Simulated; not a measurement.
# Sr_Si (−1) in a 126-atom cell of Si3N4 (P6_3/m)

Wanted: the geometry of Sr_Si at charge −1 in Si3N4 (P6_3/m), and the states that it brings. We take a cell of 126 host atoms with 1 Si taken out and 1 Sr put in.

Program: an electronic-structure code. Level of theory: plane-wave PAW DFT, PBEsol; relaxation and single points of a defect supercell at fixed charge in a uniform background. Results are calculated unless marked as measured.

### 1. The starting structure

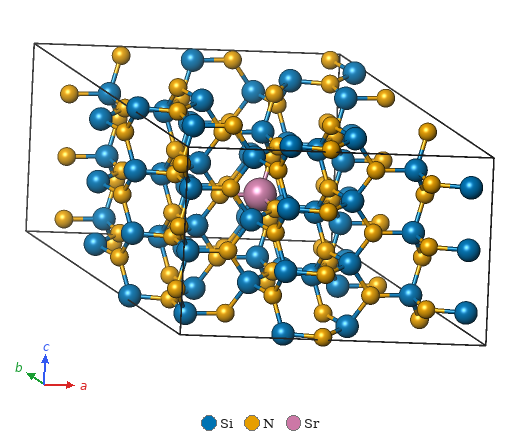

The cell as given, from a free direction (silicon blue, nitrogen orange, strontium pink). Some periodic images of atoms are drawn too.

The cell holds 126 atoms: 53 Si, 72 N and 1 Sr. Its edges and angles: a = 13.206 Å, b = 13.206 Å, c = 8.731 Å, α = 90.0°, β = 90.0°, γ = 120.0°. It derives from Si3N4 (space group P6_3/m). Nearest the centre at fractional (0.353, 0.473, 0.583): Sr44 at 0.00 Å, N62 at 1.73 Å, N113 at 1.74 Å, N71 at 1.74 Å, N67 at 1.74 Å, Si86 at 2.91 Å, Si2 at 2.91 Å, Si56 at 3.00 Å. The cell carries charge −1.

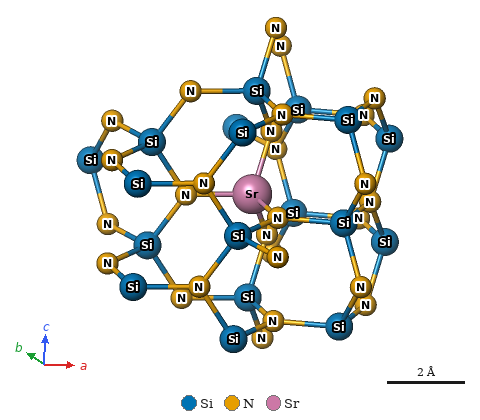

The atoms within 5 Å of the centre.

Screening for the image-charge correction: ε∞ = (4.29, 4.29, 4.37), ε0 = (8.29, 8.29, 8.25), from a response run on this crystal (DFPT, PBEsol) at that run's own cell.

The cell's shortest repeat is 8.7 Å.

The run is spin-polarised, with the moment locked to 1 μB.

### 2. Relaxing the atoms, PBEsol

Random displacements of about 0.05 Å break the site symmetry at the start, so that the relaxation can reach a distorted minimum if there is one. Forces are taken at one point at (¼, ¼, ¼). The cell holds 1 electron more than the neutral one, with a uniform background that keeps it neutral on the whole. The electron count is odd, so at least one spin is unpaired; this run locks the moment at 1 μB.

The input, qm1_M1.relax/input.yaml:

```yaml
crystal:
  lattice:
    - [11.43668588, 6.60297367, 0.0]
    - [-11.43668588, 6.60297367, 0.0]
    - [0.0, 0.0, 8.73076733]
  atoms:
    - { symbol: Si, position: [0.01950046, 0.80655545, 0.25] }
    - { symbol: Si, position: [0.3528338, 0.47322211, 0.25] }
    - { symbol: Si, position: [0.68616713, 0.13988878, 0.25] }
    - { symbol: Si, position: [0.21294502, 0.01950046, 0.08333333] }
    - { symbol: Si, position: [0.54627835, 0.68616713, 0.08333333] }
    - { symbol: Si, position: [0.87961168, 0.3528338, 0.08333333] }
    - { symbol: Si, position: [0.13988878, 0.45372165, 0.08333333] }
    - { symbol: Si, position: [0.47322211, 0.12038832, 0.08333333] }
    - { symbol: Si, position: [0.80655545, 0.78705498, 0.08333333] }
    - { symbol: Si, position: [0.19344455, 0.21294502, 0.25] }
    - { symbol: Si, position: [0.52677789, 0.87961168, 0.25] }
    - { symbol: Si, position: [0.86011122, 0.54627835, 0.25] }
    - { symbol: Si, position: [0.12038832, 0.6471662, 0.25] }
    - { symbol: Si, position: [0.45372165, 0.31383287, 0.25] }
    - { symbol: Si, position: [0.78705498, 0.98049954, 0.25] }
    - { symbol: Si, position: [0.31383287, 0.86011122, 0.08333333] }
    - { symbol: Si, position: [0.6471662, 0.52677789, 0.08333333] }
    - { symbol: Si, position: [0.98049954, 0.19344455, 0.08333333] }
    - { symbol: "N", position: [0.0, 0.66666667, 0.25] }
    - { symbol: "N", position: [0.33333333, 0.33333333, 0.25] }
    - { symbol: "N", position: [0.66666667, 0.0, 0.25] }
    - { symbol: "N", position: [0.0, 0.33333333, 0.08333333] }
    - { symbol: "N", position: [0.33333333, 0.0, 0.08333333] }
    - { symbol: "N", position: [0.66666667, 0.66666667, 0.08333333] }
    - { symbol: "N", position: [0.21345843, 0.45653274, 0.25] }
    - { symbol: "N", position: [0.54679176, 0.12319941, 0.25] }
    - { symbol: "N", position: [0.8801251, 0.78986608, 0.25] }
    - { symbol: "N", position: [0.09025902, 0.8801251, 0.08333333] }
    - { symbol: "N", position: [0.42359235, 0.54679176, 0.08333333] }
    - { symbol: "N", position: [0.75692569, 0.21345843, 0.08333333] }
    - { symbol: "N", position: [0.12319941, 0.57640765, 0.08333333] }
    - { symbol: "N", position: [0.45653274, 0.24307431, 0.08333333] }
    - { symbol: "N", position: [0.78986608, 0.90974098, 0.08333333] }
    - { symbol: "N", position: [0.21013392, 0.09025902, 0.25] }
    - { symbol: "N", position: [0.54346726, 0.75692569, 0.25] }
    - { symbol: "N", position: [0.87680059, 0.42359235, 0.25] }
    - { symbol: "N", position: [0.1198749, 0.21013392, 0.08333333] }
    - { symbol: "N", position: [0.45320824, 0.87680059, 0.08333333] }
    - { symbol: "N", position: [0.78654157, 0.54346726, 0.08333333] }
    - { symbol: "N", position: [0.24307431, 0.78654157, 0.25] }
    - { symbol: "N", position: [0.57640765, 0.45320824, 0.25] }
    - { symbol: "N", position: [0.90974098, 0.1198749, 0.25] }
    - { symbol: Si, position: [0.01950046, 0.80655545, 0.58333333] }
    - { symbol: Sr, position: [0.3528338, 0.47322211, 0.58333333] }
    - { symbol: Si, position: [0.68616713, 0.13988878, 0.58333333] }
    - { symbol: Si, position: [0.21294502, 0.01950046, 0.41666667] }
    - { symbol: Si, position: [0.54627835, 0.68616713, 0.41666667] }
    - { symbol: Si, position: [0.87961168, 0.3528338, 0.41666667] }
    - { symbol: Si, position: [0.13988878, 0.45372165, 0.41666667] }
    - { symbol: Si, position: [0.47322211, 0.12038832, 0.41666667] }
    - { symbol: Si, position: [0.80655545, 0.78705498, 0.41666667] }
    - { symbol: Si, position: [0.19344455, 0.21294502, 0.58333333] }
    - { symbol: Si, position: [0.52677789, 0.87961168, 0.58333333] }
    - { symbol: Si, position: [0.86011122, 0.54627835, 0.58333333] }
    - { symbol: Si, position: [0.12038832, 0.6471662, 0.58333333] }
    - { symbol: Si, position: [0.45372165, 0.31383287, 0.58333333] }
    - { symbol: Si, position: [0.78705498, 0.98049954, 0.58333333] }
    - { symbol: Si, position: [0.31383287, 0.86011122, 0.41666667] }
    - { symbol: Si, position: [0.6471662, 0.52677789, 0.41666667] }
    - { symbol: Si, position: [0.98049954, 0.19344455, 0.41666667] }
    - { symbol: "N", position: [0.0, 0.66666667, 0.58333333] }
    - { symbol: "N", position: [0.33333333, 0.33333333, 0.58333333] }
    - { symbol: "N", position: [0.66666667, 0.0, 0.58333333] }
    - { symbol: "N", position: [0.0, 0.33333333, 0.41666667] }
    - { symbol: "N", position: [0.33333333, 0.0, 0.41666667] }
    - { symbol: "N", position: [0.66666667, 0.66666667, 0.41666667] }
    - { symbol: "N", position: [0.21345843, 0.45653274, 0.58333333] }
    - { symbol: "N", position: [0.54679176, 0.12319941, 0.58333333] }
    - { symbol: "N", position: [0.8801251, 0.78986608, 0.58333333] }
    - { symbol: "N", position: [0.09025902, 0.8801251, 0.41666667] }
    - { symbol: "N", position: [0.42359235, 0.54679176, 0.41666667] }
    - { symbol: "N", position: [0.75692569, 0.21345843, 0.41666667] }
    - { symbol: "N", position: [0.12319941, 0.57640765, 0.41666667] }
    - { symbol: "N", position: [0.45653274, 0.24307431, 0.41666667] }
    - { symbol: "N", position: [0.78986608, 0.90974098, 0.41666667] }
    - { symbol: "N", position: [0.21013392, 0.09025902, 0.58333333] }
    - { symbol: "N", position: [0.54346726, 0.75692569, 0.58333333] }
    - { symbol: "N", position: [0.87680059, 0.42359235, 0.58333333] }
    - { symbol: "N", position: [0.1198749, 0.21013392, 0.41666667] }
    - { symbol: "N", position: [0.45320824, 0.87680059, 0.41666667] }
    - { symbol: "N", position: [0.78654157, 0.54346726, 0.41666667] }
    - { symbol: "N", position: [0.24307431, 0.78654157, 0.58333333] }
    - { symbol: "N", position: [0.57640765, 0.45320824, 0.58333333] }
    - { symbol: "N", position: [0.90974098, 0.1198749, 0.58333333] }
    - { symbol: Si, position: [0.01950046, 0.80655545, 0.91666667] }
    - { symbol: Si, position: [0.3528338, 0.47322211, 0.91666667] }
    - { symbol: Si, position: [0.68616713, 0.13988878, 0.91666667] }
    - { symbol: Si, position: [0.21294502, 0.01950046, 0.75] }
    - { symbol: Si, position: [0.54627835, 0.68616713, 0.75] }
    - { symbol: Si, position: [0.87961168, 0.3528338, 0.75] }
    - { symbol: Si, position: [0.13988878, 0.45372165, 0.75] }
    - { symbol: Si, position: [0.47322211, 0.12038832, 0.75] }
    - { symbol: Si, position: [0.80655545, 0.78705498, 0.75] }
    - { symbol: Si, position: [0.19344455, 0.21294502, 0.91666667] }
    - { symbol: Si, position: [0.52677789, 0.87961168, 0.91666667] }
    - { symbol: Si, position: [0.86011122, 0.54627835, 0.91666667] }
    - { symbol: Si, position: [0.12038832, 0.6471662, 0.91666667] }
    - { symbol: Si, position: [0.45372165, 0.31383287, 0.91666667] }
    - { symbol: Si, position: [0.78705498, 0.98049954, 0.91666667] }
    - { symbol: Si, position: [0.31383287, 0.86011122, 0.75] }
    - { symbol: Si, position: [0.6471662, 0.52677789, 0.75] }
    - { symbol: Si, position: [0.98049954, 0.19344455, 0.75] }
    - { symbol: "N", position: [0.0, 0.66666667, 0.91666667] }
    - { symbol: "N", position: [0.33333333, 0.33333333, 0.91666667] }
    - { symbol: "N", position: [0.66666667, 0.0, 0.91666667] }
    - { symbol: "N", position: [0.0, 0.33333333, 0.75] }
    - { symbol: "N", position: [0.33333333, 0.0, 0.75] }
    - { symbol: "N", position: [0.66666667, 0.66666667, 0.75] }
    - { symbol: "N", position: [0.21345843, 0.45653274, 0.91666667] }
    - { symbol: "N", position: [0.54679176, 0.12319941, 0.91666667] }
    - { symbol: "N", position: [0.8801251, 0.78986608, 0.91666667] }
    - { symbol: "N", position: [0.09025902, 0.8801251, 0.75] }
    - { symbol: "N", position: [0.42359235, 0.54679176, 0.75] }
    - { symbol: "N", position: [0.75692569, 0.21345843, 0.75] }
    - { symbol: "N", position: [0.12319941, 0.57640765, 0.75] }
    - { symbol: "N", position: [0.45653274, 0.24307431, 0.75] }
    - { symbol: "N", position: [0.78986608, 0.90974098, 0.75] }
    - { symbol: "N", position: [0.21013392, 0.09025902, 0.91666667] }
    - { symbol: "N", position: [0.54346726, 0.75692569, 0.91666667] }
    - { symbol: "N", position: [0.87680059, 0.42359235, 0.91666667] }
    - { symbol: "N", position: [0.1198749, 0.21013392, 0.75] }
    - { symbol: "N", position: [0.45320824, 0.87680059, 0.75] }
    - { symbol: "N", position: [0.78654157, 0.54346726, 0.75] }
    - { symbol: "N", position: [0.24307431, 0.78654157, 0.91666667] }
    - { symbol: "N", position: [0.57640765, 0.45320824, 0.91666667] }
    - { symbol: "N", position: [0.90974098, 0.1198749, 0.91666667] }
  host:
    repeats: [1, 1, 3]
    atoms:
      - { symbol: Si, position: [0.01950046, 0.80655545, 0.75] }
      - { symbol: Si, position: [0.3528338, 0.47322211, 0.75] }
      # ... 40 more atoms of the perfect host
total_charge: -1
basis:
  ecutwfc: 420
  xc_grid: 2
hamiltonian:
  xc: pbesol
  pseudopotentials: { kind: paw, paw: { folder: soft_1 }, xc_functional: pbe }
kpoints:
  mp_grid: { grid: [1, 1, 1], shift: [0.25, 0.25, 0.25] }
magnetization:
  spin_polarized: true
  initial_magnetization: 1
  spin_locking: { lock_magnetization: hard }
scf:
  occupations: { method: fixed }
  max_iter: 100
output:
  forces: true
  charged_corrections:
    epsilon: [4.29, 4.29, 4.37]
    static_epsilon: [8.29, 8.29, 8.25]
    defect_position: [0.352834, 0.473222, 0.583333]
relax:
  f_tol: 0.02
  max_steps: 80
  random_displacement: { amplitude: 0.05, seed: 3148 }
checkpoint:
  write: "../qm1_M1.relax.run"
  compress: false
  write_wavefunctions: true
  write_every: 100000
```

Run with:

```sh
> dft run input.yaml --threads 4 --pin off --max-ram 15073MiB --backend cpu --events-out ev --progress --plain --runs-dir out
```

Numbers of over 12 decimals in the logs are rounded to 6 here.

The log of the run:

```text
[... repeated set-up lines and file paths are left out, and long positions are rounded to six places ...]
Engine: dft, aarch64-unknown-linux-gnu
Pseudopotentials: kind: paw
Pseudopotential: Si, paw, valence charge 4, recommended cutoff 420 eV (normal), soft_1/Si.paw
Pseudopotential: N, paw, valence charge 5, recommended cutoff 420 eV (normal), soft_1/N.paw
Pseudopotential: Sr, paw, valence charge 10, recommended cutoff 420 eV (normal), soft_1/Sr.paw
Functional definition: PBEsol
  exchange = pbesol_x
  correlation = pbesol_c
Crystal: 126 atoms, lattice volume = 1318.628 Å³
Basis set: ecut = 420 eV, 25805 PW (Γ), exchange–correlation on 180×180×120 points (8 copies of the dense FFT grid, shifted against one another)
Bands: 418, of which v1, the nominal top of the filled ones, is band 292 counted from 1 (291 counted from 0)
Symmetry: 1 space group operations
k-points: 1
Non-local potential: Si, projectors of the file, l = 0: 2, l = 1: 2, l = 2: 1
Non-local potential: N, projectors of the file, l = 0: 2, l = 1: 2, l = 2: 1
Non-local potential: Sr, projectors of the file, l = 0: 3, l = 1: 2, l = 2: 2
PAW form: soft (Blöchl's): semilocal exchange-correlation on the pseudo side does not see the compensation charge
PAW frozen core: Si, regenerated for the run's functional, and the local potential with it (the file was generated under x = pbe(κ = 0.804, μ = 0.219515), c = pbe(β = 0.066725))
PAW frozen core: N, regenerated for the run's functional, and the local potential with it (the file was generated under x = pbe(κ = 0.804, μ = 0.219515), c = pbe(β = 0.066725))
PAW frozen core: Sr, regenerated for the run's functional, and the local potential with it (the file was generated under x = pbe(κ = 0.804, μ = 0.219515), c = pbe(β = 0.066725))
PAW one-centre angular grid: Si, 110 points (default); XC on 64 Gauss nodes
PAW one-centre angular grid: N, 110 points (default); XC on 64 Gauss nodes
PAW one-centre angular grid: Sr, 110 points (default); XC on 64 Gauss nodes
Initial density: superposition of atomic densities (chi_scale 0.1, normalization cell, long waves kept (reshape's long-wave potential 0.37 eV rms))
Starting moments: Σ|m| = 1 μB on 126 of 126 sites
Initial wavefunctions: pseudopotential atomic-orbital guess
Functional: x = pbesol(κ = 0.804, μ = 0.123457), c = pbesol(β = 0.046)
SCF iter   1: F=—  HF=-63913.479044 eV  |F-HF|=—  |Δ(HF+E_count)|=         —  Δρ=7.50e-2 (↑7.50e-2 ↓7.47e-2)  dr2=3.68e2  dr2_m=1.84e-1  M=1.000 μB ∫|m|=1.019 μB  β_m=0.30  ethr=3.10e-3  ⟨swp⟩=8.0  Hψ=4042  notcnv=0  defer=248
preconditioner: auto → Resta (q_TF=auto, 2.381 Å⁻¹)  ε∞=3.6  [insulator: Δε(μ)=0.123 eV  Ē_g=15.355 eV  n_scr=282 (ndim 8)  ℏωp=24.6 eV  f_vac=0.009  ε∞_Penn≈3.6]
spin=Collinear: Resta preconditioning applied to the charge; magnetization (m = ρ↑ − ρ↓) channel mixes plain (no charge-response kernel on spin).
SCF iter   2: F=—  HF=-63828.821769 eV  |F-HF|=—  |Δ(HF+E_count)|=    8.47e1  Δρ=3.90e-2 (↑3.90e-2 ↓3.88e-2)  dr2=1.06e2  dr2_m=4.97e-2  M=1.000 μB ∫|m|=1.048 μB  β_m=0.45  ethr=3.10e-3  ⟨swp⟩=6.0  Hψ=1900  notcnv=0  defer=248
SCF iter   3: F=—  HF=-63802.944085 eV  |F-HF|=—  |Δ(HF+E_count)|=    2.59e1  Δρ=1.72e-2 (↑1.48e-2 ↓1.72e-2)  dr2=8.46e0  dr2_m=1.67e-1  M=1.000 μB ∫|m|=1.233 μB  β_m=0.54  ethr=3.10e-3  ⟨swp⟩=5.5  Hψ=1787  notcnv=0  defer=242
SCF iter   4: F=—  HF=-63801.565963 eV  |F-HF|=—  |Δ(HF+E_count)|=    1.38e0  Δρ=7.65e-3 (↑7.59e-3 ↓7.65e-3)  dr2=1.80e0  dr2_m=5.27e-2  M=1.000 μB ∫|m|=1.124 μB  β_m=0.66  ethr=1.45e-3  ⟨swp⟩=3.0  Hψ=1379  notcnv=0  defer=248
SCF iter   5: F=—  HF=-63801.410213 eV  |F-HF|=—  |Δ(HF+E_count)|=   1.56e-1  Δρ=1.87e-3 (↑1.62e-3 ↓1.87e-3)  dr2=1.98e-1  dr2_m=9.86e-4  M=1.000 μB ∫|m|=1.084 μB  β_m=0.64  ethr=3.08e-4  ⟨swp⟩=3.5  Hψ=1450  notcnv=0  defer=249
[...]
Stability checked in part: among states of this total moment the steps that led to this state did not find it unstable. No probe was made; neither looks for a lower state of another moment (fixed_total_moment; see scf.lower_state_search)
Magnetization: 1.0000 μB (292.0000 up, 291.0000 down)
Absolute magnetization: 1.0912 μB (∫|ρ↑−ρ↓|, with the PAW one-centre terms)
Spin contamination: 0.0023 ħ² per cell (⟨S²⟩ above its minimum at these occupations)
Per-site moments (μB) at R_I (Å): [(0.000394578, 0.707327), (0.000365775, 0.677394), (1.4001141446151463e-5, 0.707488), [... 123 left out ...]
Free energy (F): -63818.532985 eV
Harris-Foulkes:  -63818.532985 eV  (|F-HF|=1.92e-8)
Internal energy: -63818.532985 eV  (E = F + TS)
E sigma→0 (E₀):  -63818.532985 eV
Fermi energy:    8.288209 (↑ 8.268917, ↓ 8.288209) eV
--- Per-component energies (eV) ---
  E_band       = 481.417546
  E_kinetic    = 12194.535384
  E_local      = -18804.370341  (includes V_loc(G=0)·N_el)
  E_nonlocal   = 3898.596495
  E_hartree    = 6551.933474
  E_xc         = -7513.819398
  E_vxc        = -8267.462910  (∫ρ·V_xc dr)
  E_paw        = -37941.583718  (= ΣΔE_a)
  E_vpaw       = -1643.814629  (= ΣTr[D̂ρ^β])
  E_aug_tail   = 0.065003  (compensation charges beyond the density's cutoff)
  E_ewald      = -22207.720063
  E_core_change = 3.830180  (= ΣΔE_core)
  E_smearing   = -0.000000  (= −TS)
  E_closure    = 0.000000  (closes the sum)
  E_deformation_potential = -16.496674  (in the stress; not in F)
  Σ components = -63818.532985   (vs F -63818.532985, Δ=0.00e0)
--- Forces (eV/Å), atoms counted from 1 ---
  atom   1  Si     0.00052480    -0.00361049    -0.00333019
  atom   2  Si    -0.00646057     0.00601184    -0.00321471
  [... 41 atoms left out ...]
  atom  44  Sr    -0.01315759     0.00171328     0.00159851
  [... 2 atoms left out ...]
  atom  47  Si     0.00059862    -0.01686560     0.00130325
  [... 4 atoms left out ...]
  atom  52  Si     0.00330400     0.01030343    -0.00035790
  [... 3 atoms left out ...]
  atom  56  Si     0.00226864    -0.00522929     0.00281992
  [... 5 atoms left out ...]
  atom  62  N     -0.00049933    -0.00870083    -0.00292645
  [... 4 atoms left out ...]
  atom  67  N     -0.00186499     0.00025802     0.00170965
  [... 3 atoms left out ...]
  atom  71  N      0.00276273     0.00586213     0.00580456
  [... 14 atoms left out ...]
  atom  86  Si    -0.00222971     0.00068589     0.00199574
  [... 26 atoms left out ...]
  atom 113  N      0.00039244     0.01151433    -0.00520748
  [... 13 atoms left out ...]
  max |Σ_I F_I| component: 2.94e-5 eV/Å
--- Charged-cell corrections in eV (Makov–Payne, q = -1.000 e, ε = [8.290, 8.290, 8.250]) ---
  F (periodic)     = -63818.532985  (uncorrected; the corrections below are reported, never added to it)
  E_corr1          = +0.218289  (monopole, q²α_M/2ε̄L, of the cell on which ε is isotropic)
  F Makov-Payne    = -63818.314695  (F + E_corr1; no measured alignment; for a localised charge, not one spread in a band: unchecked)
  no potential alignment in this run, which stands beside a crystal: run the host's input off dft write-host-input, and read the two finished runs by dft place-levels (neither reads a slab, a wire or a sheet, whose cell leaves a vacuum)
--- Band table (eV) ---
  k-point 0 ↑: bands = ["-23.2339", "-9.8638", "-9.7067", "-9.5266", [... 410 left out ...] "17.2456", "17.2942", "17.3079", "17.3278"]
  k-point 0 ↓: bands = ["-23.1910", "-9.8436", "-9.6983", "-9.5099", [... 410 left out ...] "17.2497", "17.2976", "17.3123", "17.3332"]
--- Relaxed structure (12 steps of the walk, 12 accepted, 0 SCFs on fresh bases) ---
  F+E_penalty+E_count = -63818.53298463 eV   max|allowed force component| = 1.687e-2 eV/Å
  atoms:
    - { symbol: Si, position: [0.017562, 0.804642, 0.247338] }
    - { symbol: Si, position: [0.354839, 0.480620, 0.248045] }
    [... 41 atoms left out ...]
    - { symbol: Sr, position: [0.353224, 0.445799, 0.583537] }
    [... 2 atoms left out ...]
    - { symbol: Si, position: [0.553183, 0.694154, 0.411729] }
    [... 4 atoms left out ...]
    - { symbol: Si, position: [0.176901, 0.188766, 0.583456] }
    [... 3 atoms left out ...]
    - { symbol: Si, position: [0.464702, 0.301909, 0.583461] }
    [... 5 atoms left out ...]
    - { symbol: N, position: [0.322447, 0.264198, 0.583496] }
    [... 4 atoms left out ...]
    - { symbol: N, position: [0.191731, 0.458076, 0.583469] }
    [... 3 atoms left out ...]
    - { symbol: N, position: [0.441517, 0.562165, 0.386415] }
    [... 14 atoms left out ...]
    - { symbol: Si, position: [0.354800, 0.480692, 0.918958] }
    [... 26 atoms left out ...]
    - { symbol: N, position: [0.441352, 0.562277, 0.780545] }
    [... 13 atoms left out ...]
[key lines of the parts left out:]
SCF converged after 8 iterations
```

Elapsed: 17 min, on 4 threads of Arm Neoverse V1, shared host; peak memory 5.6 GiB.

(Continued in part 2 of 2.)

[Logs are printed without paths, hosts, clocks, repeated set-up lines and the standing remarks that a program may print on its own settings, such as how far it seeks lower states.]

[Hosts, paths, dates, database ids (printed as entryN), source tags and the programs' standing remarks are cut or masked in the printed files.]

[A defect's name tells the site on which it was built; relaxed atoms can leave that site.]

[For some hosts the program warned that the k-mesh of the response run may be too coarse for force constants and the static dielectric constant; such warnings are not shown here.]
